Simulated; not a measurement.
# Run report: CH$_{4}$FNOS, single-point calculation

- system: CH$_{4}$FNOS
- method: RKS PBE0-D4/def2-TZVPP

The geometry is the product side of a reaction. The reaction was set up to form O5–H6 and H1–F7 and to break H1–S2 and H6–F7 (atoms counted from 1 in the order of the input); sticks are drawn by distance alone. The geometry comes from this level: PBE0-D4/def2-TZVP.

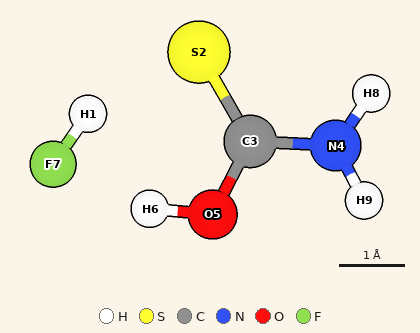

Figure 1. The structure as given in the input (ball-and-stick view, seen at a tilt; atoms are numbered from 1 in the order of the input).

Input file
```yaml
crystal:
  periodic: [false, false, false]
  atoms:
    - {symbol: H, position_ang: [-2.063549, -0.469198, 0.641868]}
    - {symbol: S, position_ang: [-1.154058, 1.142228, -0.061750]}
    - {symbol: C, position_ang: [0.270279, 0.268417, -0.146065]}
    - {symbol: N, position_ang: [1.410168, 0.799701, -0.582065]}
    - {symbol: O, position_ang: [0.406608, -0.993429, 0.198659]}
    - {symbol: H, position_ang: [-0.456620, -1.346996, 0.514298]}
    - {symbol: F, position_ang: [-2.085613, -1.400426, 0.926141]}
    - {symbol: H, position_ang: [1.427219, 1.758930, -0.873583]}
    - {symbol: H, position_ang: [2.245567, 0.240774, -0.617502]}
basis:
  gaussian: {orbitals: def2-TZVPP}
hamiltonian: {xc: pbe0, dispersion: d4}
output: {orbitals: {seedname: orbitals}}
```

Machine: 4 threads of Arm Neoverse V1, 23 GiB of memory available, shared host.

Run as:
```bash
dft run in.yaml --threads 4 --pin off --events-out ev --progress --plain --max-ram 9574MiB
```

Log
```
Functional definition: PBE0
  name "PBE0"
  cite "Adamo & Barone, J. Chem. Phys. 110, 6158 (1999) doi:10.1063/1.478522"
  cite "Perdew, Burke & Ernzerhof, Phys. Rev. Lett. 77, 3865 (1996) doi:10.1103/PhysRevLett.77.3865"
  parent pbe
  parameter a = 0.25
  parameter kappa = 0.804
  parameter beta = 0.06672455060314922
  exchange = (1 - a)*pbe_x(kappa = kappa, mu = beta*pi^2/3) + a*exact_x
  correlation = pbe_c(beta = beta)
1193 factors; their error is unknown
mean field evaluation 1: about -18177.9836 eV, gradient 6.4e1 eV
mean field evaluation 2: about -18171.2247 eV, gradient 8.7e1 eV
mean field evaluation 4: about -18184.5650 eV, gradient 3.6e0 eV
mean field evaluation 8: about -18184.5966 eV, gradient 4.2e-2 eV
mean field evaluation 16: about -18184.6320 eV, gradient 1.6e-4 eV
mean field -18184.63204678 eV, -668.2729017329 hartree, gradient 2.2e-5 eV, S^2 0.000000; 0 other end points of the search recorded, 0 dependent functions left out
reference -18184.63206959 eV, -668.2729025711 hartree; 25, 25 occupied and 197, 197 virtual orbitals, 1193 factors
Total energy: -18184.77290102 eV, -668.2780780308 hartree
```

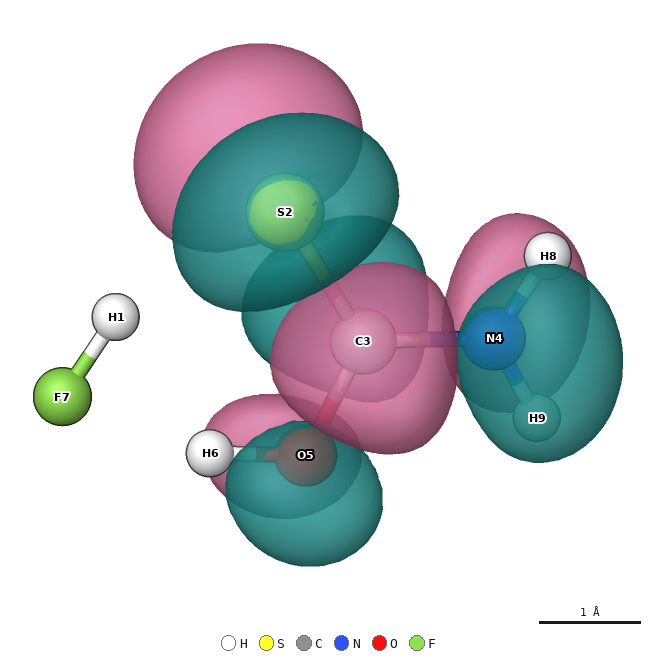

Figure 2. One frontier orbital at ±0.08 Å⁻³ᐟ² (teal and pink are the two phases), seen at a tilt. The LUMO, at −0.67 eV. By Hirshfeld shares it lies mainly on C3 (40 %), S2 (25 %), N4 (15 %) and O5 (15 %); it changes sign across the molecular plane (π type); π-antibonding (a node) across S2–C3, C3–N4 and C3–O5.

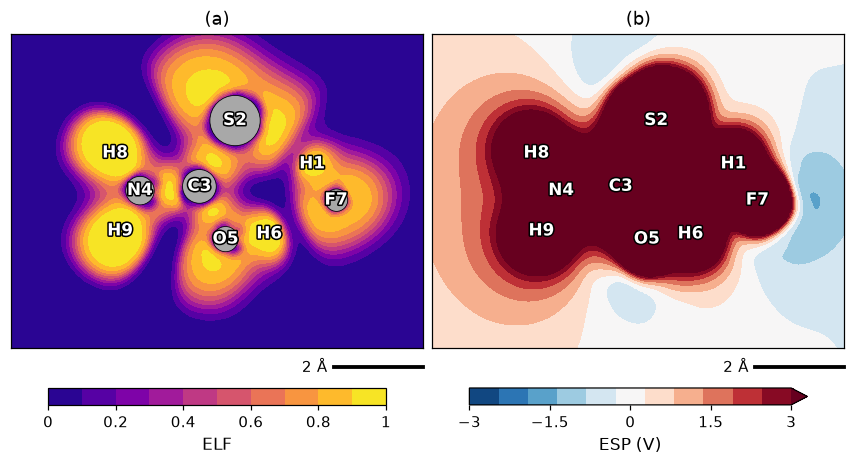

Figure 3. (a) electron localisation function; (b) molecular electrostatic potential on the molecular plane. Grey discs, where drawn, cover atomic cores. Atoms in the plane: H, S, C, N, O and F. S2···H1 (1.98 Å): the ELF peaks at about 0.90 between the atoms (a closed-shell contact with the geometry of a hydrogen bond). C–O (1.32 Å): the ELF peaks at about 0.90 between the atoms (a polar covalent bond). C–N (1.33 Å): the ELF peaks at about 0.90 between the atoms (a shared electron pair). C–S (1.67 Å): the ELF peaks at about 0.95 between the atoms (localised, shared-pair bonding).

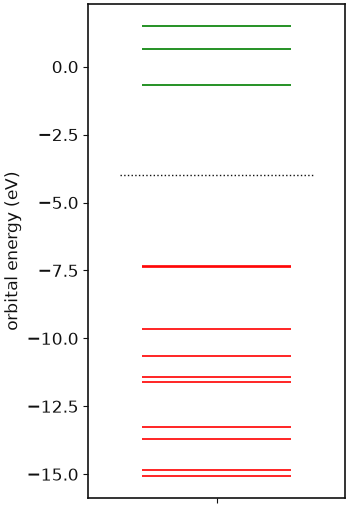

Figure 4. Orbital energies near the frontier; the dotted line parts filled from empty levels, and levels within 0.02 eV of each other stand side by side. Highest filled −7.32 eV, lowest empty −0.67 eV, 6.65 eV apart.

Summary

```tsv
quantity	value
outcome	converged
total energy	−18184.7729 eV
mean-field energy	−18184.6321 eV
dispersion energy	−0.1408 eV
SCF solution under orbital rotations	stable
HOMO	−7.32 eV
LUMO	−0.67 eV
wall time	2.5 s (CPU time 9.2 s)
peak memory	0.47 GiB
```
